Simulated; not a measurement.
# CH₄Si+ (doublet): trial inputs and their diagnosis

3 inputs are run for CH₄Si+ (doublet) as typed; the log has to tell whether the result can be used and what must change.

Program: an electronic-structure code, Gaussian basis. Level of theory: the settings change from run to run. These are calculated values, not measurements.

23 further runs of the same task are left out: 10 that didn't finish, 13 set aside as unsound or not needed.

## 1. The geometry

The geometry is a PBE0/def2-TZVP stationary point (not a proven minimum) of the parent state, kept for this charge and spin.

6 atoms, charge 1, spin multiplicity 2.

Atoms are counted from 1 here; the program's logs count them from 0.

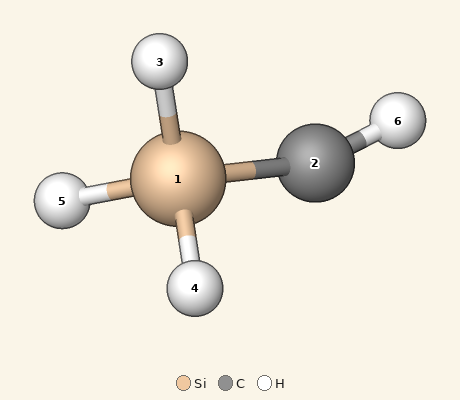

The geometry (silicon light orange, carbon grey, hydrogen white); atoms are numbered from 1 in the order of the file.

## 2. Input 1

Input file in.yaml:

```yaml
crystal:
  periodic: [false, false, false]
  atoms:
    - {symbol: Si, position_ang: [0.000000, 0.015493, 0.520743]}
    - {symbol: C, position_ang: [0.000000, -0.067882, -1.284914]}
    - {symbol: H, position_ang: [0.000009, 1.432439, 0.982077]}
    - {symbol: H, position_ang: [1.207154, -0.663745, 1.063509]}
    - {symbol: H, position_ang: [-1.207163, -0.663730, 1.063509]}
    - {symbol: H, position_ang: [0.000002, 0.272219, -2.308057]}
basis:
  gaussian: {orbitals: 6-31G, fitting: {mean_field: def2-universal-jkfit}}
total_charge: 1
magnetization: {spin_polarized: false, initial_magnetization: 1}
correlation: {method: fic_nevpt4_sd, electrons: outside_noble_gas, active_space: {window: {electrons: 1, orbitals: 2}, states: [{multiplicity: 2, weights: [1, 1, 1]}], root: 0}}
```

Command:

```bash
$ dft run in.yaml --threads 1 --pin off --events-out ev --progress --plain --max-ram 2393MiB
```

What it wrote:

```text
Functional definition: HF
  name "HF"
  cite "Fock, Z. Phys. 61, 126 (1930) doi:10.1007/BF01340294"
  parent pbe
  exchange = exact_x
  correlation = 0
275 factors; integrals over basis functions are off by at most 8.0e-2 eV
mean field evaluation 1: about -8940.8367 eV, gradient 1.1e1 eV
mean field evaluation 2: about -8941.7706 eV, gradient 3.7e0 eV
mean field evaluation 4: about -8941.8798 eV, gradient 4.1e-1 eV
mean field evaluation 8: about -8940.6768 eV, gradient 1.0e1 eV
mean field evaluation 16: about -8941.7708 eV, gradient 1.3e0 eV
mean field -8941.88182310 eV, -328.6080959736 hartree, gradient 1.5e-6 eV, S^2 0.750000; 6 other end points of the search recorded, 0 dependent functions left out
reference -8941.88182310 eV, -328.6080959736 hartree; 12, 11 occupied and 18, 19 virtual orbitals, 275 factors
Error: 3 states are sought, and the space of determinants holds 2 states of this symmetry and spin
```

Run time: 0.27 s. Hardware: 1 thread of Arm Neoverse V1, shared host.

Diagnosis: The run stopped with an error. It says: «3 states are sought, and the space of determinants holds 2 states of this symmetry and spin». Cure: ask for fewer states or enlarge the space.

## 3. Input 2

Input file in.yaml:

```yaml
crystal:
  periodic: [false, false, false]
  atoms:
    - {symbol: Si, position_ang: [0.000000, 0.015493, 0.520743]}
    - {symbol: C, position_ang: [0.000000, -0.067882, -1.284914]}
    - {symbol: H, position_ang: [0.000009, 1.432439, 0.982077]}
    - {symbol: H, position_ang: [1.207154, -0.663745, 1.063509]}
    - {symbol: H, position_ang: [-1.207163, -0.663730, 1.063509]}
    - {symbol: H, position_ang: [0.000002, 0.272219, -2.308057]}
basis:
  gaussian: {orbitals: def2-TZVPP}
total_charge: 1
magnetization: {spin_polarized: false, initial_magnetization: 1}
correlation: {method: fci, electrons: all, diis_vectors: 12}
output: {forces: true}
```

Same command.

What it wrote:

```text
Error: "diis_vectors" apply only to coupled cluster; leave them out
```

It took 0.03 s on 1 thread of Arm Neoverse V1, shared host.

Diagnosis: The run was refused. It says: «"diis_vectors" apply only to coupled cluster».

## 4. Input 3

Input file in.yaml:

```yaml
crystal:
  periodic: [false, false, false]
  atoms:
    - {symbol: Si, position_ang: [0.000000, 0.015493, 0.520743]}
    - {symbol: C, position_ang: [0.000000, -0.067882, -1.284914]}
    - {symbol: H, position_ang: [0.000009, 1.432439, 0.982077]}
    - {symbol: H, position_ang: [1.207154, -0.663745, 1.063509]}
    - {symbol: H, position_ang: [-1.207163, -0.663730, 1.063509]}
    - {symbol: H, position_ang: [0.000002, 0.272219, -2.308057]}
basis:
  gaussian: {orbitals: cc-pVDZ}
total_charge: 1
magnetization: {spin_polarized: false, initial_magnetization: 1}
correlation: {active_space: {ras: {orbitals: [5, 1, 40], electrons: 31, max_holes: 2, max_particles: 2}, fixed_orbitals: true}}
```

Same command.

What it wrote:

```text
Functional definition: HF
  name "HF"
  cite "Fock, Z. Phys. 61, 126 (1930) doi:10.1007/BF01340294"
  parent pbe
  exchange = exact_x
  correlation = 0
488 factors; integrals over basis functions are off by at most 9.7e-4 eV
mean field evaluation 1: about -8942.6390 eV, gradient 1.3e1 eV
mean field evaluation 2: about -8942.6407 eV, gradient 1.3e1 eV
mean field evaluation 4: about -8944.0084 eV, gradient 1.7e0 eV
mean field evaluation 8: about -8944.0335 eV, gradient 1.1e-3 eV
mean field evaluation 16: about -8943.8272 eV, gradient 1.9e-6 eV
mean field evaluation 32: about -8943.9884 eV, gradient 5.8e-1 eV
mean field -8944.03351192 eV, -328.6871690792 hartree, gradient 1.6e-6 eV, S^2 0.750000; 6 other end points of the search recorded, 0 dependent functions left out
reference -8944.03351192 eV, -328.6871690792 hartree; 12, 11 occupied and 40, 41 virtual orbitals, 488 factors
Error: 31 electrons in 46 orbitals form no window around the highest filled level of the reference
```

Wall time 0.69 s (1 thread of Arm Neoverse V1, shared host).

What is wrong: The run stopped with an error. The electron count of the restricted space is wrong. To mend it, count the correlated electrons again.

## 5. How the runs ended

| input | level | ended | cause | time |
| --- | --- | --- | --- | --- |
| 1 | NEVPT4(SD)(1,2)/6-31G | stopped by an error | 3 states are sought, and the space of determinants holds 2 states of this symmetry and spin | 0.27 s |
| 2 | FCI/def2-TZVPP | refused | "diis_vectors" apply only to coupled cluster | 0.03 s |
| 3 | CISD/cc-pVDZ | stopped by an error | the electron count of the restricted space is wrong | 0.69 s |

2 stopped by an error, 1 refused.
